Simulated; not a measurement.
Ge: single-point calculation

Ge (P4₃2₁2, 12 atoms in the cell), computed with DFT PBEsol, scalar-relativistic, plane waves, PAW, no spin polarisation.

The structure derives from an entry of the Crystallography Open Database. Figures and captions count atoms from 1; the log counts them from 0 in places.

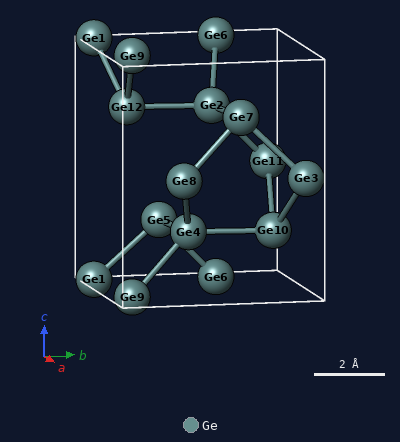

Fig. 1: The input geometry (ball-and-stick view of the cell of the calculation, seen slightly off an axis; atoms are numbered from 1 in the order of the input). An atom can appear more than once, as a periodic image. Near neighbours in the periodic cell (some may lie outside the picture): Ge has 4 Ge at 2.44 to 2.55 Å.

### Input file
```yaml
crystal:
  lattice:
    - [5.93, 0.0, 0.0]
    - [0.0, 5.93, 0.0]
    - [0.0, 0.0, 6.98]
  atoms:
    - { symbol: Ge, position: [0.075, 0.075, 0.0] }
    - { symbol: Ge, position: [0.425, 0.575, 0.75] }
    - { symbol: Ge, position: [0.925, 0.925, 0.5] }
    - { symbol: Ge, position: [0.575, 0.425, 0.25] }
    - { symbol: Ge, position: [0.1667, 0.375, 0.25] }
    - { symbol: Ge, position: [0.125, 0.6667, 0.0] }
    - { symbol: Ge, position: [0.8333, 0.625, 0.75] }
    - { symbol: Ge, position: [0.875, 0.3333, 0.5] }
    - { symbol: Ge, position: [0.6667, 0.125, 0.0] }
    - { symbol: Ge, position: [0.625, 0.8333, 0.25] }
    - { symbol: Ge, position: [0.3333, 0.875, 0.5] }
    - { symbol: Ge, position: [0.375, 0.1667, 0.75] }
basis:
  ecutwfc: 420
kpoints:
  mp_grid: { grid: [4, 4, 4] }
hamiltonian:
  xc: pbesol
scf:
  occupations: { method: gaussian, width: 0.1 }
output:
  forces: true
  stress: true
  eigenvalues: true
```

Launched with:
```bash
dft run input.yaml --threads 2 --pin off --max-ram 5120MiB --backend cpu --events-out ev --progress --plain --runs-dir out
```

### Log
```
Engine: dft, aarch64-unknown-linux-gnu
Pseudopotentials: kind: paw
Pseudopotential: Ge, paw, valence charge 14, recommended cutoff 420 eV (normal), Ge.paw
Functional definition: PBEsol
  exchange = pbesol_x
  correlation = pbesol_c
Crystal: 12 atoms, lattice volume = 245.451 Å³
Basis set: ecut = 420 eV, 4783 PW (Γ), exchange–correlation on 80×80×96 points (8 copies of the dense FFT grid, shifted against one another)
Bands: 101, of which v1, the nominal top of the filled ones, is band 84 counted from 1 (83 counted from 0)
Symmetry: 8 space group operations
Space group: P43212 (ITA 96), of the structure as read, at distance tolerance 6.3e-5 Å
k-points: 18 of 64
Non-local potential: Ge, projectors of the file, l = 0: 2, l = 1: 2, l = 2: 3, l = 3: 1
PAW form: soft (Blöchl's): semilocal exchange-correlation on the pseudo side does not see the compensation charge
PAW frozen core: Ge, regenerated for the run's functional, and the local potential with it (the file was generated under x = pbe(κ = 0.804, μ = 0.2195149727645171), c = pbe(β = 0.06672455060314922))
PAW one-centre angular grid: Ge, 590 points (default); XC on 64 Gauss nodes
Initial density: superposition of atomic densities (neutral atoms: chi_scale 0, normalization atom), corrected by the library's trained network
Initial wavefunctions: pseudopotential atomic-orbital guess
Functional: x = pbesol(κ = 0.804, μ = 0.12345679012345678), c = pbesol(β = 0.046)
SCF iter   1: F=—  HF=-51040.482060 eV  |F-HF|=—  |Δ(HF+E_count)|=         —  Δρ=1.91e-3  dr2=8.76e-3  ethr=1.77e-3  ⟨swp⟩=5.8  Hψ=6446  notcnv=0  defer=3
preconditioner: auto → Resta (q_TF=auto, 2.561 Å⁻¹)  ε∞=2.9  [insulator: Δε(μ)=0.783 eV  Ē_g=22.317 eV  σ=0.100 eV  W_gap=1.00  n_scr=80 (ndim 8)  ℏωp=30.7 eV  f_vac=0.000  D(μ)=0.00/eV (n_scr^D=0)  ε∞_Penn≈2.9]
SCF iter   2: F=—  HF=-51040.471725 eV  |F-HF|=—  |Δ(HF+E_count)|=   1.03e-2  Δρ=1.06e-3  dr2=2.43e-3  ethr=5.21e-6  ⟨swp⟩=2.8  Hψ=3647  notcnv=0  defer=4
SCF iter   3: F=—  HF=-51040.471410 eV  |F-HF|=—  |Δ(HF+E_count)|=   3.14e-4  Δρ=2.73e-4  dr2=1.12e-4  ethr=1.45e-6  ⟨swp⟩=2.0  Hψ=3137  notcnv=0
automatic band count: iteration 3 solves 97 bands in place of 101: the levels show a gap, and the empty bands left out lie too high to hold charge; the band table lists the bands solved (type scf.n_extra_bands for more)
SCF iter   4: F=—  HF=-51040.471491 eV  |F-HF|=—  |Δ(HF+E_count)|=   8.10e-5  Δρ=2.78e-4  dr2=9.72e-5  ethr=6.66e-8  ⟨swp⟩=2.0  Hψ=3137  notcnv=0
SCF iter   5: F=—  HF=-51040.471333 eV  |F-HF|=—  |Δ(HF+E_count)|=   1.58e-4  Δρ=2.66e-5  dr2=1.41e-6  ethr=5.79e-8  ⟨swp⟩=2.0  Hψ=3137  notcnv=0
SCF iter   6: F=—  HF=-51040.471528 eV  |F-HF|=—  |Δ(HF+E_count)|=   1.95e-4  Δρ=9.92e-6  dr2=2.07e-7  ethr=8.41e-10  ⟨swp⟩=2.0  Hψ=3137  notcnv=0
SCF iter   7: F=-51040.471528 eV  HF=-51040.471528 eV  |F-HF|=2.43e-8  |Δ(HF+E_count)|=   1.57e-7  Δρ=3.11e-6  dr2=1.50e-8  ethr=5.95e-11  ⟨swp⟩=7.4  Hψ=6100  notcnv=0
SCF 1 converged in 7 iterations: F = -51040.471528 eV  dr2 = 1.50e-8
  greatest PAW one-centre occupation: 0.998 electrons in one spin orbital (limit 2), on the Ge atom at site 9 (counted from 0), in its partial waves of l = 2
SCF converged after 7 iterations
Free energy (F): -51040.471528 eV
Harris-Foulkes:  -51040.471528 eV  (|F-HF|=2.43e-8)
Internal energy: -51040.471528 eV  (E = F + TS)
E sigma→0 (E₀):  -51040.471528 eV
Fermi energy:    9.505044 eV
--- Per-component energies (eV) ---
  E_band       = -1602.265824
  E_kinetic    = 1337.597415
  E_local      = -27852.204806  (includes V_loc(G=0)·N_el)
  E_nonlocal   = 5034.650065
  E_hartree    = 12200.692369
  E_xc         = -901.033946
  E_vxc        = -778.421235  (∫ρ·V_xc dr)
  E_paw        = -23741.764298  (= ΣΔE_a)
  E_vpaw       = -3745.262869  (= ΣTr[D̂ρ^β])
  E_aug_tail   = 0.003653  (compensation charges beyond the density's cutoff)
  E_ewald      = -17129.427215
  E_core_change = 11.015235  (= ΣΔE_core)
  E_smearing   = -0.000000  (= −TS)
  E_closure    = 0.000000  (closes the sum)
  Σ components = -51040.471528   (vs F -51040.471528, Δ=0.00e0)
--- Forces (eV/Å), atoms counted from 1 ---
  atom   1  Ge     0.66027003     0.66027003    -0.00000000
  atom   2  Ge    -0.66027003     0.66027003     0.00000000
  atom   3  Ge    -0.66027003    -0.66027003    -0.00000000
  atom   4  Ge     0.66027003    -0.66027003    -0.00000000
  atom   5  Ge    -0.22856994    -0.35765696    -0.15540641
  atom   6  Ge     0.35765696    -0.22856994    -0.15540641
  atom   7  Ge     0.22856994     0.35765696    -0.15540641
  atom   8  Ge    -0.35765696     0.22856994    -0.15540641
  atom   9  Ge    -0.22856994     0.35765696     0.15540641
  atom  10  Ge     0.35765696     0.22856994     0.15540641
  atom  11  Ge     0.22856994    -0.35765696     0.15540641
  atom  12  Ge    -0.35765696    -0.22856994     0.15540641
  max |Σ_I F_I| component: 3.33e-16 eV/Å
--- Stress (GPa, compression-positive) ---
        0.842095       0.000000       0.000000
        0.000000       0.842095      -0.000000
        0.000000      -0.000000      -0.050769
  P = ⅓ Tr σ = 0.5445 GPa (5.445 kbar)
--- Band table (eV; the first three rows and the last of 18) ---
  k-point 0: bands = ["-15.2025", "-15.1776", "-15.1776", "-15.1581", "-15.1553", "-15.1533", "-15.1533", "-15.1347", "-15.1211", "-15.1211", "-15.1157", "-15.1156", "-15.1114", "-15.0955", "-15.0648", "-15.0630", "-15.0630", "-15.0558", "-15.0488", "-15.0488", "-15.0423", "-15.0412", "-15.0406", "-15.0406", "-15.0227", "-15.0152", "-15.0100", "-15.0100", "-14.9933", "-14.9887", "-14.9887", "-14.9709", "-14.9617", "-14.9615", "-14.9615", "-14.9595", "-14.9513", "-14.9513", "-14.9413", "-14.9372", "-14.9363", "-14.9142", "-14.9134", "-14.9134", "-14.8932", "-14.8932", "-14.8749", "-14.8749", "-14.8691", "-14.8638", "-14.8612", "-14.8577", "-14.8528", "-14.8528", "-14.8445", "-14.8371", "-14.8282", "-14.7994", "-14.7994", "-14.7984", "-3.4146", "-0.9210", "-0.9210", "-0.2063", "0.4130", "0.5069", "0.5069", "2.9373", "3.2146", "3.2146", "3.6881", "3.7925", "5.3057", "5.4271", "5.4271", "5.8258", "5.9372", "6.2486", "6.2486", "7.2222", "8.2794", "8.2794", "8.2815", "9.0644", "10.5929", "10.5929", "10.6435", "11.5423", "12.5517", "12.8660", "13.0505", "13.1461", "13.6321", "13.6321", "13.9747", "13.9747", "14.9556"]
  k-point 1: bands = ["-15.2021", "-15.1898", "-15.1666", "-15.1574", "-15.1561", "-15.1556", "-15.1479", "-15.1389", "-15.1252", "-15.1183", "-15.1180", "-15.1170", "-15.1027", "-15.0864", "-15.0681", "-15.0636", "-15.0624", "-15.0556", "-15.0531", "-15.0484", "-15.0468", "-15.0422", "-15.0379", "-15.0370", "-15.0253", "-15.0161", "-15.0094", "-15.0083", "-14.9963", "-14.9915", "-14.9817", "-14.9808", "-14.9702", "-14.9664", "-14.9583", "-14.9553", "-14.9504", "-14.9449", "-14.9399", "-14.9378", "-14.9335", "-14.9236", "-14.9126", "-14.9030", "-14.8957", "-14.8874", "-14.8799", "-14.8735", "-14.8686", "-14.8671", "-14.8647", "-14.8535", "-14.8518", "-14.8504", "-14.8487", "-14.8386", "-14.8217", "-14.8041", "-14.7985", "-14.7976", "-3.2447", "-1.9382", "-0.1493", "0.0577", "0.1911", "0.5000", "1.0287", "2.3087", "2.7751", "3.6566", "3.7144", "3.7509", "4.6280", "4.8486", "6.1206", "6.2974", "6.5907", "6.7263", "6.7402", "7.0298", "7.8847", "8.2173", "8.2878", "8.3678", "10.9620", "11.1019", "11.2660", "11.5598", "11.6773", "11.7040", "12.0701", "12.2129", "13.2478", "13.9856", "14.6046", "14.7014", "15.1779"]
  k-point 2: bands = ["-15.1987", "-15.1987", "-15.1591", "-15.1591", "-15.1567", "-15.1567", "-15.1428", "-15.1428", "-15.1244", "-15.1244", "-15.1182", "-15.1182", "-15.0800", "-15.0800", "-15.0739", "-15.0739", "-15.0578", "-15.0578", "-15.0574", "-15.0574", "-15.0460", "-15.0460", "-15.0315", "-15.0315", "-15.0211", "-15.0211", "-15.0034", "-15.0034", "-15.0005", "-15.0005", "-14.9830", "-14.9830", "-14.9743", "-14.9743", "-14.9555", "-14.9555", "-14.9425", "-14.9425", "-14.9397", "-14.9397", "-14.9293", "-14.9293", "-14.9082", "-14.9082", "-14.8830", "-14.8830", "-14.8790", "-14.8790", "-14.8757", "-14.8757", "-14.8556", "-14.8556", "-14.8512", "-14.8512", "-14.8441", "-14.8441", "-14.8118", "-14.8118", "-14.7979", "-14.7979", "-2.7426", "-2.7426", "-0.0068", "-0.0068", "0.5743", "0.5743", "1.5429", "1.5429", "3.1181", "3.1181", "3.7097", "3.7097", "4.5481", "4.5481", "6.3795", "6.3795", "6.9461", "6.9461", "7.2693", "7.2693", "8.0186", "8.0186", "8.5219", "8.5219", "10.0082", "10.0082", "10.6347", "10.6347", "12.5304", "12.5304", "12.6375", "12.6375", "13.4361", "13.4361", "13.7590", "13.7590", "15.0561"]
  k-point 17: bands = ["-15.1810", "-15.1810", "-15.1810", "-15.1810", "-15.1465", "-15.1465", "-15.1465", "-15.1465", "-15.1029", "-15.1029", "-15.1029", "-15.1029", "-15.0960", "-15.0960", "-15.0960", "-15.0960", "-15.0572", "-15.0572", "-15.0572", "-15.0572", "-15.0335", "-15.0335", "-15.0335", "-15.0335", "-15.0082", "-15.0082", "-15.0082", "-15.0082", "-14.9818", "-14.9818", "-14.9818", "-14.9818", "-14.9586", "-14.9586", "-14.9586", "-14.9586", "-14.9305", "-14.9305", "-14.9305", "-14.9305", "-14.9149", "-14.9149", "-14.9149", "-14.9149", "-14.9003", "-14.9003", "-14.9003", "-14.9003", "-14.8723", "-14.8723", "-14.8723", "-14.8723", "-14.8510", "-14.8510", "-14.8510", "-14.8510", "-14.8165", "-14.8165", "-14.8165", "-14.8165", "-1.2802", "-1.2802", "-1.2802", "-1.2802", "-0.2016", "-0.2016", "-0.2016", "-0.2016", "4.5939", "4.5939", "4.5939", "4.5939", "6.4114", "6.4114", "6.4114", "6.4114", "7.7311", "7.7311", "7.7311", "7.7311", "8.0837", "8.0837", "8.0837", "8.0837", "10.3561", "10.3561", "10.3561", "10.3561", "11.2332", "11.2332", "11.2332", "11.2332", "13.2274", "13.2274", "13.2274", "13.2274", "14.5617"]
```

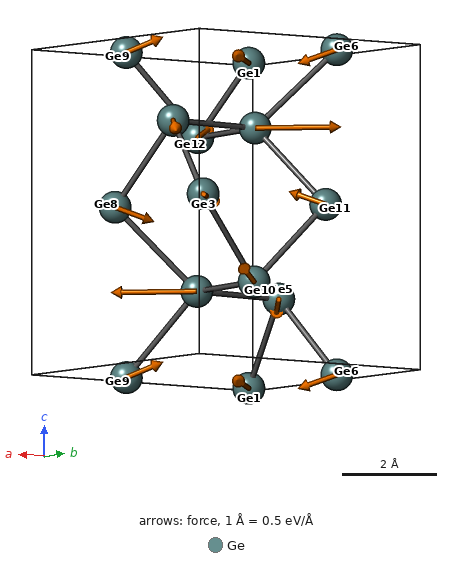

Fig. 2: Forces on the atoms as orange arrows (ball-and-stick view of the cell of the calculation, seen at an oblique angle; atoms are numbered from 1 in the order of the input). The largest act on Ge1, Ge2, Ge3, Ge4 (0.93 eV/Å); Ge5, Ge6, Ge7, Ge8, Ge9, Ge10 and 2 more (0.45 eV/Å). The geometry is not a stationary point of this energy.

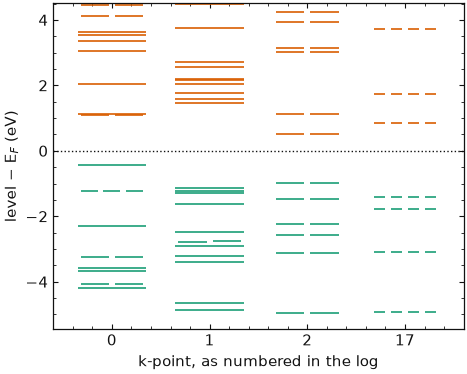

Fig. 3: Kohn–Sham levels near the Fermi level (dotted) at the few k-points that the log prints; levels within 0.02 eV of each other stand side by side. Among these points the highest filled and lowest empty levels are 0.94 eV apart; the gap on the full mesh, 0.78 eV, has an edge at a point that isn't printed.

### Key numbers

```json
{"quantity": "outcome", "value": "converged"}
{"quantity": "space group (tolerance 0.01 Å)", "value": "P4₃2₁2 (96)"}
{"quantity": "electrons treated", "value": "168"}
{"quantity": "free energy", "value": "−51040.4715 eV"}
{"quantity": "Fermi energy", "value": "9.505 eV"}
{"quantity": "gap on the k-point mesh", "value": "0.78 eV"}
{"quantity": "pressure", "value": "0.54 GPa"}
{"quantity": "largest force (length of the vector)", "value": "0.934 eV/Å"}
{"quantity": "hardware", "value": "2 threads of Arm Neoverse V2, 24 GiB of memory available, shared host"}
{"quantity": "wall time", "value": "16 s (CPU time 31 s)"}
{"quantity": "peak memory", "value": "0.7 GiB"}
```
